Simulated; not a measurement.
# GeHS (doublet): PBE, BLYP, r2SCAN, B97M-V, PBE0, B3LYP, wB97M-V, B2PLYP over vertical spin and charge gaps, def2-QZVPP

Aim: run GeHS (doublet) with these functionals over vertical spin and charge gaps, and hold them against the top wave-function level at the same points.

Program: an electronic-structure code, Gaussian basis. Level of theory: def2-QZVPP, all electrons in the functionals, frozen cores in the correlation of double hybrids and RPA. These are calculated values, not measurements.

The runs, in order: PBE, BLYP, r2SCAN, B97M-V, PBE0, B3LYP, wB97M-V, B2PLYP, at charge 0, doublet; charge 0, quartet; charge 1, singlet; charge 1, triplet.

8 further runs of the same task are left out: 8 set aside as unsound or not needed.

## Step 1: The geometry

The geometry is a PBE0/def2-TZVP stationary point (not a proven minimum). No spin-orbit coupling is included. The filled d shell of Ge may be among the frozen orbitals whatever the setting's name suggests; the logs give the count.

3 atoms, charge 0, spin multiplicity 2.

Atoms are counted from 1 here; the program's logs count them from 0.

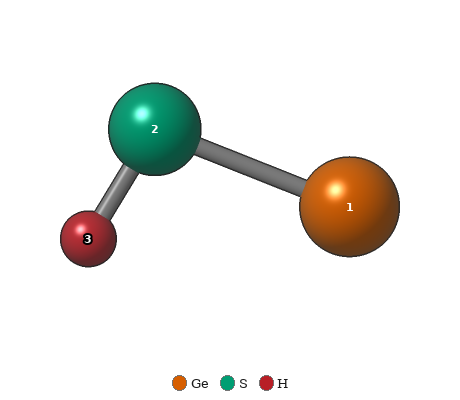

The structure; germanium orange, sulfur teal, hydrogen red; atoms are numbered from 1 in the order of the file.

No dispersion term is added; B97M-V, wB97M-V hold VV10 nonlocal correlation. B3LYP takes the VWN-RPA correlation.

The geometry shown and the zero of energy belong to the point charge 0, doublet. The yardstick, RCCSD(T), and other wave-function levels (R restricted, U unrestricted, valence and pair active spaces) come from earlier runs.

## Step 2: PBE, charge 0, doublet

Input file in.yaml:

```yaml
crystal:
  periodic: [false, false, false]
  atoms:
    - {symbol: Ge, position_ang: [0.000000, 0.016071, 0.692676]}
    - {symbol: S, position_ang: [0.000000, -0.075503, -1.512905]}
    - {symbol: H, position_ang: [0.000000, 1.243761, -1.790445]}
basis:
  gaussian: {orbitals: "def2-QZVPP.json"}
magnetization: {spin_polarized: true, initial_magnetization: 1}
hamiltonian: {xc: {name: PBE}}
output: {orbitals: {seedname: orbitals}}
```

The run is started by

```console
dft run in.yaml --threads 1 --pin off --events-out ev --progress --plain --max-ram 2393MiB
```

The program printed, shortened:

```text
Functional definition: PBE
  name "PBE"
  cite "Perdew, Burke & Ernzerhof, Phys. Rev. Lett. 77, 3865 (1996) doi:10.1103/PhysRevLett.77.3865"
  parent pbe
[...]
891 factors; their error is unknown
[...]
mean field -67358.43211475 eV, -2475.3767230320 hartree, gradient 2.0e-5 eV, S^2 0.754298; 4 other end points of the search recorded, 0 dependent functions left out
reference -67358.43214789 eV, -2475.3767242497 hartree; 25, 24 occupied and 164, 165 virtual orbitals, 891 factors
Total energy: -67358.43214789 eV, -2475.3767242497 hartree
```

Run time: 11 s. Hardware: 1 thread of Arm Neoverse V2, shared host; peak memory 0.36 GiB.

From the report: ⟨S²⟩ of the determinant 0.754 (pure doublet: 0.75).

## Step 3: PBE, charge 0, quartet

Edit in.yaml of step 2 so:

```diff
@@ -8,3 +8,3 @@
   gaussian: {orbitals: "def2-QZVPP.json"}
-magnetization: {spin_polarized: true, initial_magnetization: 1}
+magnetization: {spin_polarized: true, initial_magnetization: 3}
 hamiltonian: {xc: {name: PBE}}
```

The command is unchanged.

The program printed, shortened:

```text
Functional definition: PBE
  name "PBE"
  cite "Perdew, Burke & Ernzerhof, Phys. Rev. Lett. 77, 3865 (1996) doi:10.1103/PhysRevLett.77.3865"
  parent pbe
[...]
891 factors; their error is unknown
[...]
mean field -67355.40391576 eV, -2475.2654387716 hartree, gradient 2.0e-5 eV, S^2 3.753293; 4 other end points of the search recorded, 0 dependent functions left out
reference -67355.40395166 eV, -2475.2654400908 hartree; 26, 23 occupied and 163, 166 virtual orbitals, 891 factors
Total energy: -67355.40395166 eV, -2475.2654400908 hartree
```

It took 11 s on 1 thread of Arm Neoverse V2, shared host; peak memory 0.36 GiB.

From the report: ⟨S²⟩ of the determinant 3.753 (pure quartet: 3.75).

From charge 0, doublet: +292.2 kJ/mol.

## Step 4: PBE, charge 1, singlet

Edit in.yaml of step 3 so:

```diff
@@ -8,3 +8,3 @@
   gaussian: {orbitals: "def2-QZVPP.json"}
-magnetization: {spin_polarized: true, initial_magnetization: 3}
+total_charge: 1
 hamiltonian: {xc: {name: PBE}}
```

The command is unchanged.

The program printed, shortened:

```text
Functional definition: PBE
  name "PBE"
  cite "Perdew, Burke & Ernzerhof, Phys. Rev. Lett. 77, 3865 (1996) doi:10.1103/PhysRevLett.77.3865"
  parent pbe
[...]
891 factors; their error is unknown
[...]
mean field -67351.06483771 eV, -2475.1059805946 hartree, gradient 6.7e-5 eV, S^2 0.000000; 0 other end points of the search recorded, 0 dependent functions left out
reference -67351.06487277 eV, -2475.1059818828 hartree; 24, 24 occupied and 165, 165 virtual orbitals, 891 factors
Total energy: -67351.06487277 eV, -2475.1059818828 hartree
```

Wall time 2.5 s (1 thread of Arm Neoverse V2, shared host).

From charge 0, doublet: +710.8 kJ/mol.

## Step 5: PBE, charge 1, triplet

Edit in.yaml of step 4 so:

```diff
@@ -9,2 +9,3 @@
 total_charge: 1
+magnetization: {spin_polarized: true, initial_magnetization: 2}
 hamiltonian: {xc: {name: PBE}}
```

The command is unchanged.

The program printed, shortened:

```text
Functional definition: PBE
  name "PBE"
  cite "Perdew, Burke & Ernzerhof, Phys. Rev. Lett. 77, 3865 (1996) doi:10.1103/PhysRevLett.77.3865"
  parent pbe
[...]
891 factors; their error is unknown
[...]
mean field -67348.36819680 eV, -2475.0068808690 hartree, gradient 6.3e-6 eV, S^2 2.006022; 13 other end points of the search recorded, 0 dependent functions left out
reference -67348.36823535 eV, -2475.0068822857 hartree; 25, 23 occupied and 164, 166 virtual orbitals, 891 factors
Total energy: -67348.36823535 eV, -2475.0068822857 hartree
```

It took 31 s on 1 thread of Arm Neoverse V2, shared host; peak memory 0.43 GiB.

From the report: ⟨S²⟩ of the determinant 2.006 (pure triplet: 2.00).

From charge 0, doublet: +971.0 kJ/mol.

## Step 6: BLYP, charge 0, doublet

Edit in.yaml of step 5 so:

```diff
@@ -8,5 +8,3 @@
   gaussian: {orbitals: "def2-QZVPP.json"}
-total_charge: 1
-magnetization: {spin_polarized: true, initial_magnetization: 2}
-hamiltonian: {xc: {name: PBE}}
-output: {orbitals: {seedname: orbitals}}
+magnetization: {spin_polarized: true, initial_magnetization: 1}
+hamiltonian: {xc: {name: BLYP}}
```

Same command.

The program printed, shortened:

```text
Functional definition: BLYP
  name "BLYP"
  cite "Becke, Phys. Rev. A 38, 3098 (1988) doi:10.1103/PhysRevA.38.3098"
  cite "Lee, Yang & Parr, Phys. Rev. B 37, 785 (1988) doi:10.1103/PhysRevB.37.785"
[...]
891 factors; their error is unknown
[...]
mean field -67373.39268987 eV, -2475.9265140271 hartree, gradient 1.8e-5 eV, S^2 0.752640; 4 other end points of the search recorded, 0 dependent functions left out
reference -67373.39294767 eV, -2475.9265235009 hartree; 25, 24 occupied and 164, 165 virtual orbitals, 891 factors
Total energy: -67373.39294767 eV, -2475.9265235009 hartree
```

Wall time 11 s (1 thread of Arm Neoverse V2, shared host); peak memory 0.36 GiB.

From the report: ⟨S²⟩ of the determinant 0.753 (pure doublet: 0.75).

## Step 7: BLYP, charge 0, quartet

Edit in.yaml of step 6 so:

```diff
@@ -8,3 +8,3 @@
   gaussian: {orbitals: "def2-QZVPP.json"}
-magnetization: {spin_polarized: true, initial_magnetization: 1}
+magnetization: {spin_polarized: true, initial_magnetization: 3}
 hamiltonian: {xc: {name: BLYP}}
```

Launched as before.

The program printed, shortened:

```text
Functional definition: BLYP
  name "BLYP"
  cite "Becke, Phys. Rev. A 38, 3098 (1988) doi:10.1103/PhysRevA.38.3098"
  cite "Lee, Yang & Parr, Phys. Rev. B 37, 785 (1988) doi:10.1103/PhysRevB.37.785"
[...]
891 factors; their error is unknown
[...]
mean field -67370.17601676 eV, -2475.8083034706 hartree, gradient 5.0e-6 eV, S^2 3.752822; 4 other end points of the search recorded, 0 dependent functions left out
reference -67370.17628162 eV, -2475.8083132040 hartree; 26, 23 occupied and 163, 166 virtual orbitals, 891 factors
Total energy: -67370.17628162 eV, -2475.8083132040 hartree
```

It took 12 s on 1 thread of Arm Neoverse V2, shared host; peak memory 0.37 GiB.

From the report: ⟨S²⟩ of the determinant 3.753 (pure quartet: 3.75).

From charge 0, doublet: +310.4 kJ/mol.

## Step 8: BLYP, charge 1, singlet

Edit in.yaml of step 7 so:

```diff
@@ -8,3 +8,3 @@
   gaussian: {orbitals: "def2-QZVPP.json"}
-magnetization: {spin_polarized: true, initial_magnetization: 3}
+total_charge: 1
 hamiltonian: {xc: {name: BLYP}}
```

Same command.

The program printed, shortened:

```text
Functional definition: BLYP
  name "BLYP"
  cite "Becke, Phys. Rev. A 38, 3098 (1988) doi:10.1103/PhysRevA.38.3098"
  cite "Lee, Yang & Parr, Phys. Rev. B 37, 785 (1988) doi:10.1103/PhysRevB.37.785"
[...]
891 factors; their error is unknown
[...]
mean field -67366.20048336 eV, -2475.6622053127 hartree, gradient 8.9e-5 eV, S^2 0.000000; 0 other end points of the search recorded, 0 dependent functions left out
reference -67366.20075041 eV, -2475.6622151268 hartree; 24, 24 occupied and 165, 165 virtual orbitals, 891 factors
Total energy: -67366.20075041 eV, -2475.6622151268 hartree
```

Wall time 2.6 s (1 thread of Arm Neoverse V2, shared host).

From charge 0, doublet: +693.9 kJ/mol.

## Step 9: BLYP, charge 1, triplet

Edit in.yaml of step 8 so:

```diff
@@ -9,2 +9,3 @@
 total_charge: 1
+magnetization: {spin_polarized: true, initial_magnetization: 2}
 hamiltonian: {xc: {name: BLYP}}
```

Launched as before.

The program printed, shortened:

```text
Functional definition: BLYP
  name "BLYP"
  cite "Becke, Phys. Rev. A 38, 3098 (1988) doi:10.1103/PhysRevA.38.3098"
  cite "Lee, Yang & Parr, Phys. Rev. B 37, 785 (1988) doi:10.1103/PhysRevB.37.785"
[...]
891 factors; their error is unknown
[...]
mean field -67363.41736212 eV, -2475.5599274936 hartree, gradient 2.8e-6 eV, S^2 2.004017; 13 other end points of the search recorded, 0 dependent functions left out
reference -67363.41763128 eV, -2475.5599373852 hartree; 25, 23 occupied and 164, 166 virtual orbitals, 891 factors
Total energy: -67363.41763128 eV, -2475.5599373852 hartree
```

Wall time 45 s (1 thread of Arm Neoverse V2, shared host); peak memory 0.43 GiB.

From the report: ⟨S²⟩ of the determinant 2.004 (pure triplet: 2.00).

From charge 0, doublet: +962.5 kJ/mol.

## Step 10: r2SCAN, charge 0, doublet

Edit in.yaml of step 9 so:

```diff
@@ -8,4 +8,3 @@
   gaussian: {orbitals: "def2-QZVPP.json"}
-total_charge: 1
-magnetization: {spin_polarized: true, initial_magnetization: 2}
-hamiltonian: {xc: {name: BLYP}}
+magnetization: {spin_polarized: true, initial_magnetization: 1}
+hamiltonian: {xc: {name: r2SCAN}}
```

Launched as before.

The program printed, shortened:

```text
Functional definition: r2SCAN
  name "r2SCAN"
  cite "Furness, Kaplan, Ning, Perdew & Sun, J. Phys. Chem. Lett. 11, 8208 (2020) doi:10.1021/acs.jpclett.0c02405"
  cite "Furness, Kaplan, Ning, Perdew & Sun, J. Phys. Chem. Lett. 11, 9248 (2020) doi:10.1021/acs.jpclett.0c03077"
  parent r2scan
[...]
891 factors; their error is unknown
[...]
mean field -67370.43944538 eV, -2475.8179842937 hartree, gradient 3.5e-5 eV, S^2 0.757765; 4 other end points of the search recorded, 0 dependent functions left out
reference -67370.43945919 eV, -2475.8179848012 hartree; 25, 24 occupied and 164, 165 virtual orbitals, 891 factors
Total energy: -67370.43945919 eV, -2475.8179848012 hartree
```

Run time: 27 s. Hardware: 1 thread of Arm Neoverse V2, shared host; peak memory 0.41 GiB.

From the report: ⟨S²⟩ of the determinant 0.758 (pure doublet: 0.75).

## Step 11: r2SCAN, charge 0, quartet

Edit in.yaml of step 10 so:

```diff
@@ -8,3 +8,3 @@
   gaussian: {orbitals: "def2-QZVPP.json"}
-magnetization: {spin_polarized: true, initial_magnetization: 1}
+magnetization: {spin_polarized: true, initial_magnetization: 3}
 hamiltonian: {xc: {name: r2SCAN}}
```

The command is unchanged.

The program printed, shortened:

```text
Functional definition: r2SCAN
  name "r2SCAN"
  cite "Furness, Kaplan, Ning, Perdew & Sun, J. Phys. Chem. Lett. 11, 8208 (2020) doi:10.1021/acs.jpclett.0c02405"
  cite "Furness, Kaplan, Ning, Perdew & Sun, J. Phys. Chem. Lett. 11, 9248 (2020) doi:10.1021/acs.jpclett.0c03077"
  parent r2scan
[...]
891 factors; their error is unknown
[...]
mean field -67367.56609403 eV, -2475.7123905791 hartree, gradient 2.5e-5 eV, S^2 3.756680; 4 other end points of the search recorded, 0 dependent functions left out
reference -67367.56610823 eV, -2475.7123911011 hartree; 26, 23 occupied and 163, 166 virtual orbitals, 891 factors
Total energy: -67367.56610823 eV, -2475.7123911011 hartree
```

It took 29 s on 1 thread of Arm Neoverse V2, shared host; peak memory 0.41 GiB.

From the report: ⟨S²⟩ of the determinant 3.757 (pure quartet: 3.75).

From charge 0, doublet: +277.2 kJ/mol.

## Step 12: r2SCAN, charge 1, singlet

Edit in.yaml of step 11 so:

```diff
@@ -8,3 +8,3 @@
   gaussian: {orbitals: "def2-QZVPP.json"}
-magnetization: {spin_polarized: true, initial_magnetization: 3}
+total_charge: 1
 hamiltonian: {xc: {name: r2SCAN}}
```

Launched as before.

The program printed, shortened:

```text
Functional definition: r2SCAN
  name "r2SCAN"
  cite "Furness, Kaplan, Ning, Perdew & Sun, J. Phys. Chem. Lett. 11, 8208 (2020) doi:10.1021/acs.jpclett.0c02405"
  cite "Furness, Kaplan, Ning, Perdew & Sun, J. Phys. Chem. Lett. 11, 9248 (2020) doi:10.1021/acs.jpclett.0c03077"
  parent r2scan
[...]
891 factors; their error is unknown
[...]
mean field -67362.87147411 eV, -2475.5398664795 hartree, gradient 3.9e-5 eV, S^2 0.000000; 0 other end points of the search recorded, 0 dependent functions left out
reference -67362.87148531 eV, -2475.5398668910 hartree; 24, 24 occupied and 165, 165 virtual orbitals, 891 factors
Total energy: -67362.87148531 eV, -2475.5398668910 hartree
```

It took 5.5 s on 1 thread of Arm Neoverse V2, shared host.

From charge 0, doublet: +730.2 kJ/mol.

## Step 13: r2SCAN, charge 1, triplet

Edit in.yaml of step 12 so:

```diff
@@ -9,2 +9,3 @@
 total_charge: 1
+magnetization: {spin_polarized: true, initial_magnetization: 2}
 hamiltonian: {xc: {name: r2SCAN}}
```

The command is unchanged.

The program printed, shortened:

```text
Functional definition: r2SCAN
  name "r2SCAN"
  cite "Furness, Kaplan, Ning, Perdew & Sun, J. Phys. Chem. Lett. 11, 8208 (2020) doi:10.1021/acs.jpclett.0c02405"
  cite "Furness, Kaplan, Ning, Perdew & Sun, J. Phys. Chem. Lett. 11, 9248 (2020) doi:10.1021/acs.jpclett.0c03077"
  parent r2scan
[...]
891 factors; their error is unknown
[...]
mean field -67360.32076951 eV, -2475.4461298143 hartree, gradient 5.4e-6 eV, S^2 2.011266; 13 other end points of the search recorded, 0 dependent functions left out
reference -67360.32078505 eV, -2475.4461303852 hartree; 25, 23 occupied and 164, 166 virtual orbitals, 891 factors
Total energy: -67360.32078505 eV, -2475.4461303852 hartree
```

It took 90 s on 1 thread of Arm Neoverse V2, shared host; peak memory 0.48 GiB.

From the report: ⟨S²⟩ of the determinant 2.011 (pure triplet: 2.00).

From charge 0, doublet: +976.3 kJ/mol.

(Continued in part 2 of 3.)
